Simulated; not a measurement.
**Charge state −1 of Y_Zr in ZrO2 (P2_1/c)**

Wanted: the geometry of Y_Zr at charge −1 in ZrO2 (P2_1/c), and the states that it brings. We take a cell of 96 host atoms with 1 Zr taken out and 1 Y put in.

Calculated with an electronic-structure code; plane-wave PAW DFT, r2SCAN; relaxation and single points of a defect supercell at fixed charge in a uniform background.

## 1. The starting structure

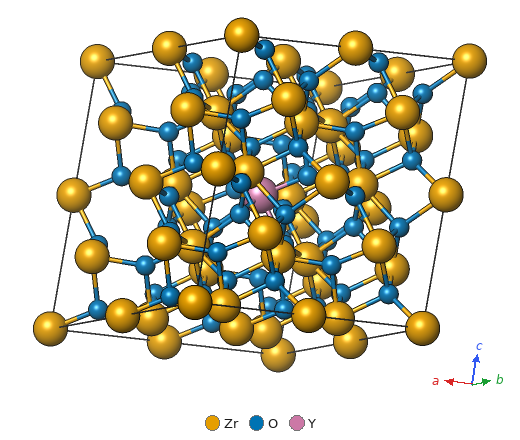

The starting structure, seen from a free direction (zirconium orange, oxygen blue, yttrium pink). Bonds to atoms that aren't drawn are left out. Some periodic images of atoms are drawn too.

The cell holds 96 atoms: 31 Zr, 64 O and 1 Y. Its edges and angles: a = 10.304 Å, b = 10.454 Å, c = 10.658 Å, α = 90.0°, β = 99.4°, γ = 90.0°. It derives from ZrO2 (space group P2_1/c). Nearest the centre at fractional (0.638, 0.521, 0.605): Y88 at 0.00 Å, O90 at 2.05 Å, O24 at 2.07 Å, O68 at 2.15 Å, O77 at 2.16 Å, O91 at 2.17 Å, O93 at 2.26 Å, O58 at 2.27 Å. The cell carries charge −1.

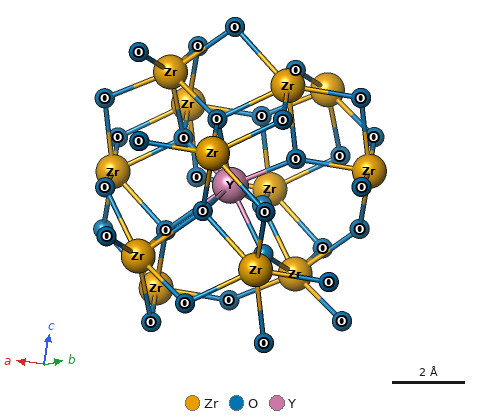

The atoms within 5 Å of the centre.

The host's dielectric constants go in as inputs: principal values (4.99, 5.46, 5.48) for the electrons alone, principal values (17.55, 22.75, 24.92) with the ions, computed on the host (DFPT, PBEsol, on the r2SCAN cell), and a cell off the functional's own equilibrium shifts the ionic part.

The cell's shortest repeat is 10.3 Å.

## 2. Geometry, r2SCAN

Each atom starts 0.05 Å or so off its site in a random direction. Forces are taken at one point at (¼, ¼, ¼). The cell holds 1 electron more than the neutral one, with a uniform background that keeps it neutral on the whole.

File qm1.relax/input.yaml:

```yaml
crystal:
  lattice:
    - [5.15224356, 0.0, 0.00176417]
    - [0.0, 5.22701853, 0.0]
    - [-0.87177064, 0.0, 5.25741753]
  atoms:
    - { symbol: Zr, position: [0.7238563, 0.95788826, 0.79024022] }
    - { symbol: Zr, position: [0.7238563, 0.54211174, 0.29024022] }
    - { symbol: Zr, position: [0.2761437, 0.45788826, 0.70975978] }
    - { symbol: Zr, position: [0.2761437, 0.04211174, 0.20975978] }
    - { symbol: O, position: [0.06920479, 0.16631108, 0.84402479] }
    - { symbol: O, position: [0.06920479, 0.33368892, 0.34402479] }
    - { symbol: O, position: [0.55039684, 0.25737204, 0.0220931] }
    - { symbol: O, position: [0.44960316, 0.75737204, 0.4779069] }
    - { symbol: O, position: [0.55039684, 0.24262796, 0.5220931] }
    - { symbol: O, position: [0.44960316, 0.74262796, 0.9779069] }
    - { symbol: O, position: [0.93079521, 0.66631108, 0.65597521] }
    - { symbol: O, position: [0.93079521, 0.83368892, 0.15597521] }
  supercell: [2, 2, 2]
  defects: [{ substitution: { at: 87, symbol: "Y" } }]
total_charge: -1
basis:
  ecutwfc: 500
  xc_grid: 2
hamiltonian:
  xc: r2scan
  pseudopotentials: { kind: paw, paw: { folder: soft_1 } }
kpoints:
  mp_grid: { grid: [1, 1, 1], shift: [0.25, 0.25, 0.25] }
scf:
  occupations: { method: fixed }
  max_iter: 60
output:
  forces: true
  charged_corrections:
    epsilon: [[5.41, 0.0, 0.17], [0.0, 5.46, 0.0], [0.17, 0.0, 5.06]]
    static_epsilon: [[24.57, 0.0, 1.56], [0.0, 22.75, 0.0], [1.56, 0.0, 17.9]]
relax:
  f_tol: 0.02
  max_steps: 80
  random_displacement: { amplitude: 0.05, seed: 7602 }
checkpoint:
  write: "../qm1.relax.run"
  compress: false
  write_wavefunctions: true
  write_every: 100000
```

On the command line:

```sh
> dft run input.yaml --threads 4 --pin off --max-ram 15073MiB --backend cpu --events-out ev --progress --plain --runs-dir out
```

Numbers of over 12 decimals in the logs are rounded to 6 here.

Output:

```text
[... repeated set-up lines and file paths are left out, and long positions are rounded to six places ...]
Engine: dft, aarch64-unknown-linux-gnu
Pseudopotentials: kind: paw
Pseudopotential: Zr, paw, valence charge 12, recommended cutoff 500 eV (meta_gga), soft_1/Zr.paw
Pseudopotential: O, paw, valence charge 6, recommended cutoff 500 eV (meta_gga), soft_1/O.paw
Pseudopotential: Y, paw, valence charge 11, recommended cutoff 500 eV (meta_gga), soft_1/Y.paw
Functional definition: r2SCAN
  parameter k0 = 0.174
  parameter k1 = 0.065
  parameter a1 = 4.9479
  exchange = r2scan_x(k0 = k0, k1 = k1, a1 = a1)
  correlation = r2scan_c
Crystal: 96 atoms, lattice volume = 1132.759 Å³
Basis set: ecut = 500 eV, 28759 PW (Γ), exchange–correlation on 160×160×160 points (8 copies of the dense FFT grid, shifted against one another)
Bands: 480, of which v1, the nominal top of the filled ones, is band 384 counted from 1 (383 counted from 0)
Symmetry: 1 space group operations
k-points: 1
Non-local potential: Zr, projectors of the file, l = 0: 3, l = 1: 2, l = 2: 2, l = 3: 1
Non-local potential: O, projectors of the file, l = 0: 2, l = 1: 2, l = 2: 1
Non-local potential: Y, projectors of the file, l = 0: 3, l = 1: 2, l = 2: 2, l = 3: 1
PAW form: soft (Blöchl's): semilocal exchange-correlation on the pseudo side does not see the compensation charge
PAW frozen core: Zr, regenerated for the run's functional (the file was generated under x = pbe(κ = 0.804, μ = 0.219515), c = pbe(β = 0.066725))
PAW frozen core: O, regenerated for the run's functional (the file was generated under x = pbe(κ = 0.804, μ = 0.219515), c = pbe(β = 0.066725))
PAW frozen core: Y, regenerated for the run's functional (the file was generated under x = pbe(κ = 0.804, μ = 0.219515), c = pbe(β = 0.066725))
PAW one-centre angular grid: Zr, 590 points (default); XC on 160 Gauss nodes
PAW one-centre angular grid: O, 302 points (default); XC on 160 Gauss nodes
PAW one-centre angular grid: Y, 590 points (default); XC on 160 Gauss nodes
Initial density: superposition of atomic densities (chi_scale 0.1, normalization cell, long waves kept (reshape's long-wave potential 0.07 eV rms))
Initial wavefunctions: pseudopotential atomic-orbital guess
Functional: x = r2scan, c = r2scan; τ floored in thin density (d = 2e-4 eV/Å³)
SCF iter   1: F=—  HF=-170469.418065 eV  |F-HF|=—  |Δ(HF+E_count)|=         —  Δρ=6.18e-2  dr2=4.62e1  dr2_τ=8.68e0  ethr=3.10e-3  ⟨swp⟩=5.0  Hψ=1317  notcnv=0  defer=93
preconditioner: auto → Resta (q_TF=auto, 2.557 Å⁻¹)  ε∞=3.7  [insulator: Δε(μ)=4.496 eV  Ē_g=17.847 eV  n_scr=316 (ndim 8)  ℏωp=29.3 eV  f_vac=0.000  ε∞_Penn≈3.7]
SCF iter   2: F=—  HF=-170470.780400 eV  |F-HF|=—  |Δ(HF+E_count)|=    1.36e0  Δρ=3.59e-2  dr2=1.03e1  dr2_τ=1.41e0  ethr=3.10e-3  ⟨swp⟩=2.0  Hψ=773  notcnv=0  defer=90
SCF iter   3: F=—  HF=-170473.367958 eV  |F-HF|=—  |Δ(HF+E_count)|=    2.59e0  Δρ=1.39e-2  dr2=2.67e0  dr2_τ=2.13e-1  ethr=1.34e-3  ⟨swp⟩=2.0  Hψ=544  notcnv=0  defer=91
SCF iter   4: F=—  HF=-170473.313419 eV  |F-HF|=—  |Δ(HF+E_count)|=   5.45e-2  Δρ=3.24e-3  dr2=9.95e-2  dr2_τ=8.28e-3  ethr=3.47e-4  ⟨swp⟩=2.0  Hψ=745  notcnv=0  defer=94
SCF iter   5: F=—  HF=-170473.340617 eV  |F-HF|=—  |Δ(HF+E_count)|=   2.72e-2  Δρ=1.54e-3  dr2=2.27e-2  dr2_τ=2.63e-3  ethr=1.30e-5  ⟨swp⟩=2.0  Hψ=773  notcnv=0  defer=94
SCF iter   6: F=—  HF=-170473.337877 eV  |F-HF|=—  |Δ(HF+E_count)|=   2.74e-3  Δρ=4.91e-4  dr2=2.33e-3  dr2_τ=2.97e-4  ethr=2.96e-6  ⟨swp⟩=2.0  Hψ=650  notcnv=0  defer=94
SCF iter   7: F=—  HF=-170473.336008 eV  |F-HF|=—  |Δ(HF+E_count)|=   1.87e-3  Δρ=9.34e-5  dr2=9.91e-5  dr2_τ=1.12e-5  ethr=3.04e-7  ⟨swp⟩=2.0  Hψ=649  notcnv=0  defer=94
SCF iter   8: F=—  HF=-170473.336046 eV  |F-HF|=—  |Δ(HF+E_count)|=   3.78e-5  Δρ=4.18e-5  dr2=1.73e-5  dr2_τ=1.71e-6  ethr=1.29e-8  ⟨swp⟩=2.0  Hψ=619  notcnv=0  defer=94
SCF iter   9: F=-170473.336045 eV  HF=-170473.336046 eV  |F-HF|=7.74e-7  |Δ(HF+E_count)|=   2.76e-7  Δρ=1.46e-5  dr2=1.97e-6  dr2_τ=2.77e-7  ethr=1.30e-9  ⟨swp⟩=4.0  Hψ=1446  notcnv=0
SCF 1 converged in 9 iterations: F = -170473.336045 eV  dr2 = 1.97e-6
  greatest PAW one-centre occupation: 1.005 electrons in one spin orbital (limit 2), on the Zr atom at site 51 (counted from 0), in its partial waves of l = 0
relax step   1: F+E_penalty+E_count = -170473.33604497 eV  Δ(F+E_penalty+E_count) = +0.000e0 eV  max|allowed force component| = 3.054e0 eV/Å  Δτ_max = 0.0000 Å  (9 SCF iters, dr2 threshold 1.00e-5 eV, accepted)
[... the SCF cycles and remarks between the steps are left out from here to the last step ...]
relax step   2: F+E_penalty+E_count = -170475.35505564 eV  Δ(F+E_penalty+E_count) = -2.019e0 eV  max|allowed force component| = 1.053e0 eV/Å  Δτ_max = 0.1909 Å  (7 SCF iters, dr2 threshold 1.00e-4 eV, accepted)
relax step   3: F+E_penalty+E_count = -170476.25330207 eV  Δ(F+E_penalty+E_count) = -8.982e-1 eV  max|allowed force component| = 2.159e-1 eV/Å  Δτ_max = 0.0989 Å  (7 SCF iters, dr2 threshold 6.93e-5 eV, accepted)
relax step   4: F+E_penalty+E_count = -170476.27475842 eV  Δ(F+E_penalty+E_count) = -2.146e-2 eV  max|allowed force component| = 5.302e-2 eV/Å  Δτ_max = 0.0212 Å  (6 SCF iters, dr2 threshold 2.91e-6 eV, accepted)
SCF iter   1: F=—  HF=-170476.275604 eV  |F-HF|=—  |Δ(HF+E_count)|=         —  Δρ=3.33e-4  dr2=1.28e-3  dr2_τ=1.86e-2  ethr=1.31e-6  ⟨swp⟩=4.0  Hψ=911  notcnv=0  defer=94
SCF iter   2: F=—  HF=-170476.278073 eV  |F-HF|=—  |Δ(HF+E_count)|=   2.47e-3  Δρ=1.87e-4  dr2=2.98e-4  dr2_τ=2.47e-5  ethr=1.67e-7  ⟨swp⟩=2.0  Hψ=885  notcnv=0  defer=94
SCF iter   3: F=—  HF=-170476.278064 eV  |F-HF|=—  |Δ(HF+E_count)|=   9.21e-6  Δρ=5.44e-5  dr2=2.15e-5  dr2_τ=5.09e-6  ethr=3.88e-8  ⟨swp⟩=2.0  Hψ=586  notcnv=0  defer=89
SCF iter   4: F=—  HF=-170476.276242 eV  |F-HF|=—  |Δ(HF+E_count)|=   1.82e-3  Δρ=2.46e-5  dr2=4.35e-6  dr2_τ=7.10e-7  ethr=2.81e-9  ⟨swp⟩=2.0  Hψ=647  notcnv=0  defer=89
SCF iter   5: F=—  HF=-170476.276243 eV  |F-HF|=—  |Δ(HF+E_count)|=   9.84e-7  Δρ=9.54e-6  dr2=6.71e-7  dr2_τ=9.03e-8  ethr=5.67e-10  ⟨swp⟩=2.0  Hψ=647  notcnv=0  defer=89
SCF iter   6: F=-170476.276244 eV  HF=-170476.276244 eV  |F-HF|=1.34e-8  |Δ(HF+E_count)|=   2.62e-7  Δρ=2.22e-6  dr2=3.94e-8  dr2_τ=3.42e-9  ethr=1.30e-11  ⟨swp⟩=3.0  Hψ=1513  notcnv=0
SCF 5 converged in 6 iterations: F = -170476.276244 eV  dr2 = 3.94e-8
relax step   5: F+E_penalty+E_count = -170476.27624362 eV  Δ(F+E_penalty+E_count) = -1.485e-3 eV  max|allowed force component| = 1.197e-2 eV/Å  Δτ_max = 0.0044 Å  (6 SCF iters, accepted)
NSCF: frozen V_eff on 1 k-points
the band table was solved once a step of the walk had ended and its energy, with any forces and stress, was formed, with the checks that follow a solve (2000 applications of the Hamiltonian). They found nothing against the state; [...]
iter 1 solved again at ethr=5.17e-12 eV; its pass at ethr=3.10e-3 eV (dr2=3.97e-8 eV) is discarded
SCF iter   1: F=—  HF=-170476.276244 eV  |F-HF|=—  |Δ(HF+E_count)|=         —  Δρ=2.22e-6  dr2=3.94e-8  dr2_τ=3.41e-9  ethr=5.17e-12  ⟨swp⟩=1.0  Hψ=1330  notcnv=0
SCF iter   2: F=-170476.276244 eV  HF=-170476.276244 eV  |F-HF|=1.01e-8  |Δ(HF+E_count)|=   1.24e-8  Δρ=1.20e-6  dr2=1.22e-8  dr2_τ=1.25e-9  ethr=5.12e-12  ⟨swp⟩=3.0  Hψ=1096  notcnv=0
SCF 6 converged in 2 iterations: F = -170476.276244 eV  dr2 = 1.22e-8
NSCF: frozen V_eff on 1 k-points
the band table was solved once a step of the walk had ended and its energy, with any forces and stress, was formed, with the checks that follow a solve (1345 applications of the Hamiltonian). They found nothing against the state; [...]
SCF converged after 2 iterations
Free energy (F): -170476.276244 eV
Harris-Foulkes:  -170476.276244 eV  (|F-HF|=1.01e-8)
Internal energy: -170476.276244 eV  (E = F + TS)
E sigma→0 (E₀):  -170476.276244 eV
Fermi energy:    9.928031 eV
--- Per-component energies (eV) ---
  E_band       = -3599.320102
  E_kinetic    = 21071.264323
  E_local      = -39834.873368  (includes V_loc(G=0)·N_el)
  E_nonlocal   = 5554.980447
  E_hartree    = 13910.712568
  E_xc         = -9426.056733
  E_vxc        = -13163.152835  (∫ρ·V_xc dr)
  E_paw        = -105773.687543  (= ΣΔE_a)
  E_vpaw       = -5852.008212  (= ΣTr[D̂ρ^β])
  E_aug_tail   = 0.017014  (compensation charges beyond the density's cutoff)
  E_vtau       = 803.025674  (kinetic-family band-sum trace: ∫τ·v_τ [+ j·A + Jᵃ·Aᵃ] dr)
  E_ewald      = -55971.327770
  E_core_change = -7.305181  (= ΣΔE_core)
  E_smearing   = -0.000000  (= −TS)
  E_closure    = 0.000000  (closes the sum)
  E_deformation_potential = -20.144988  (in the stress; not in F)
  Σ components = -170476.276244   (vs F -170476.276244, Δ=0.00e0)
--- Forces (eV/Å), atoms counted from 1 ---
  atom   1  Zr     0.00203393    -0.00785079     0.00076884
  atom   2  Zr    -0.00081616     0.00596576    -0.00816728
  [... 21 atoms left out ...]
  atom  24  O     -0.00065588     0.00757552    -0.00087250
  [... 33 atoms left out ...]
  atom  58  O     -0.00507727     0.00097978    -0.00178798
  [... 9 atoms left out ...]
  atom  68  O      0.00381388    -0.00009911    -0.00036538
  [... 8 atoms left out ...]
  atom  77  O      0.00086616     0.00314848    -0.00050104
  [... 9 atoms left out ...]
  atom  87  Zr    -0.00254881     0.00000082     0.00256828
  atom  88  Y     -0.00881937     0.00503397    -0.00019713
  [... 1 atom left out ...]
  atom  90  O     -0.00024610    -0.00300823    -0.00391907
  atom  91  O      0.00218082     0.00206310    -0.00056303
  [... 1 atom left out ...]
  atom  93  O      0.00587195     0.00832494     0.00052616
  [... 3 atoms left out ...]
  max |Σ_I F_I| component: 7.66e-4 eV/Å
--- Charged-cell corrections in eV (Makov–Payne, q = -1.000 e, ε = [[24.570, 0.000, 1.560], [0.000, 22.750, 0.000], [1.560, 0.000, 17.900]]) ---
  F (periodic)     = -170476.276244  (uncorrected; the corrections below are reported, never added to it)
  E_corr1          = +0.090423  (monopole, q²α_M/2ε̄L, of the cell on which ε is isotropic)
  F Makov-Payne    = -170476.185821  (F + E_corr1; no measured alignment; for a localised charge, not one spread in a band: unchecked)
  no potential alignment in this run, which stands beside a crystal: run the host's input off dft write-host-input, and read the two finished runs by dft place-levels (neither reads a slab, a wire or a sheet, whose cell leaves a vacuum)
--- Band table (eV) ---
  k-point 0: bands = ["-39.0315", "-39.0254", "-39.0199", "-39.0165", [... 472 left out ...] "17.5380", "17.5692", "17.6145", "17.6376"]
--- Relaxed structure (5 steps of the walk, 5 accepted, 0 SCFs on fresh bases) ---
  F+E_penalty+E_count = -170476.27624362 eV   max|allowed force component| = 1.197e-2 eV/Å
  atoms:
    - { symbol: Zr, position: [0.360832, 0.478749, 0.394675] }
    - { symbol: Zr, position: [0.362547, 0.271651, 0.145771] }
    [... 21 atoms left out ...]
    - { symbol: O, position: [0.452717, 0.415067, 0.574733] }
    [... 33 atoms left out ...]
    - { symbol: O, position: [0.730571, 0.365194, 0.486686] }
    [... 9 atoms left out ...]
    - { symbol: O, position: [0.732165, 0.371425, 0.746335] }
    [... 8 atoms left out ...]
    - { symbol: O, position: [0.530182, 0.584085, 0.412121] }
    [... 9 atoms left out ...]
    - { symbol: Zr, position: [0.637573, 0.729504, 0.854308] }
    - { symbol: Y, position: [0.638727, 0.517531, 0.605513] }
    [... 1 atom left out ...]
    - { symbol: O, position: [0.533778, 0.677440, 0.674702] }
    - { symbol: O, position: [0.781081, 0.633016, 0.505144] }
    [... 1 atom left out ...]
    - { symbol: O, position: [0.780932, 0.624622, 0.766138] }
    [... 3 atoms left out ...]
```

Run time: 4 min. Hardware: 4 threads of Arm Neoverse V2, shared host; peak memory 4.2 GiB.

Relaxation path:

```
step  energy less that of the first step (eV)  largest force component (eV/Å)
   1                                   0.0000                          3.0539
   2                                  -2.0190                          1.0528
   3                                  -2.9173                          0.2159
   4                                  -2.9387                          0.0530
   5                                  -2.9402                          0.0120
```

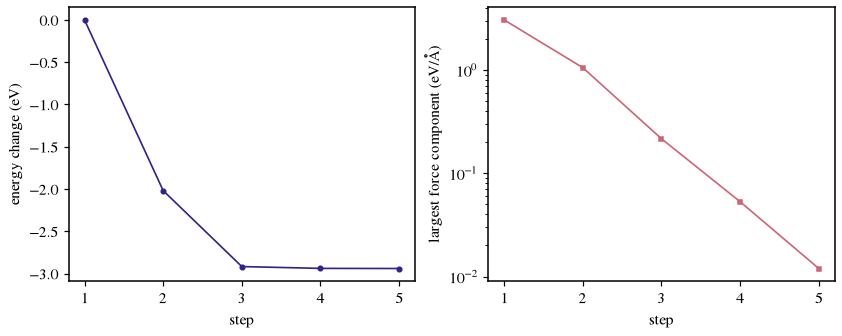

Energy and largest force along the relaxation.

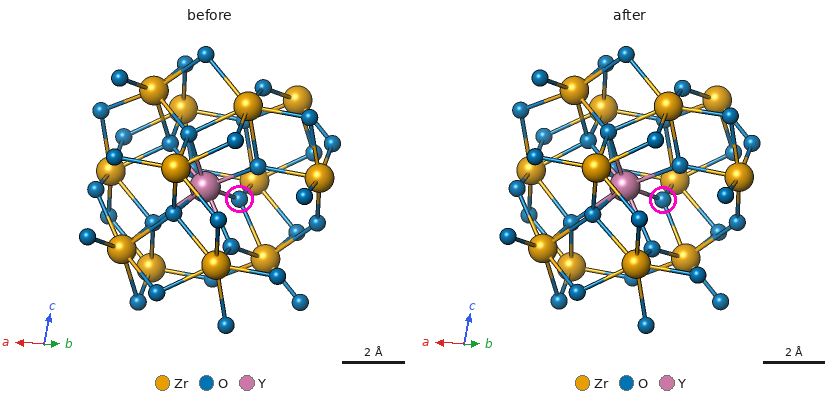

Before and after: the atoms that start within 5 Å of the centre. O24, which moves most, is ringed if it is among them.

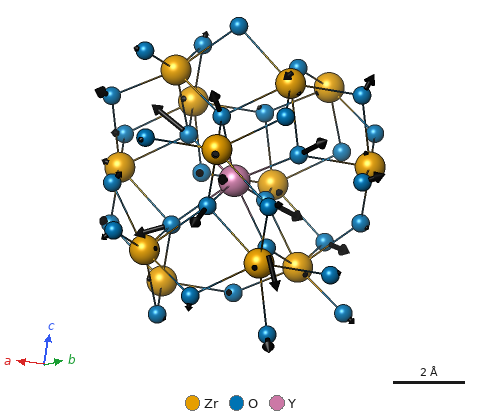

Displacements in the relaxation from the typed sites near the centre, exaggerated; the longest in the cell stands for 0.13 Å.

The atoms that moved most (Å, from the sites as typed, ahead of the random displacement):

```
atom      dx      dy      dz  length
 O24  -0.125  -0.020  -0.035   0.132
 O68   0.063  -0.078   0.077   0.126
 O90  -0.014   0.109   0.027   0.113
 O77  -0.029   0.008  -0.105   0.109
 O91   0.070   0.044  -0.063   0.104
 O58   0.063  -0.066  -0.025   0.094
 O93   0.050   0.033   0.053   0.080
 O10  -0.076  -0.013  -0.017   0.079
```

The largest force component ends at 0.0120 eV/Å, within the tolerance of 0.02 eV/Å. The energy fell by 2.94 eV, counted from the randomly displaced start.

Neighbours of Y88 at the end:

```
atom  distance (Å)
 O24         2.173
 O90         2.184
 O68         2.245
 O77         2.287
 O91         2.295
 O58         2.330
 O93         2.348
 Zr1         3.364
```

(Part 1 of 2 ends here.)

[Logs are printed without paths, hosts, clocks, repeated set-up lines and the standing remarks that a program may print on its own settings, such as how far it seeks lower states.]

[Hosts, paths, dates, database ids (printed as entryN), source tags and the programs' standing remarks are cut or masked in the printed files.]

[A defect's name tells the site on which it was built; relaxed atoms can leave that site.]

[For some hosts the program warned that the k-mesh of the response run may be too coarse for force constants and the static dielectric constant; such warnings are not shown here.]
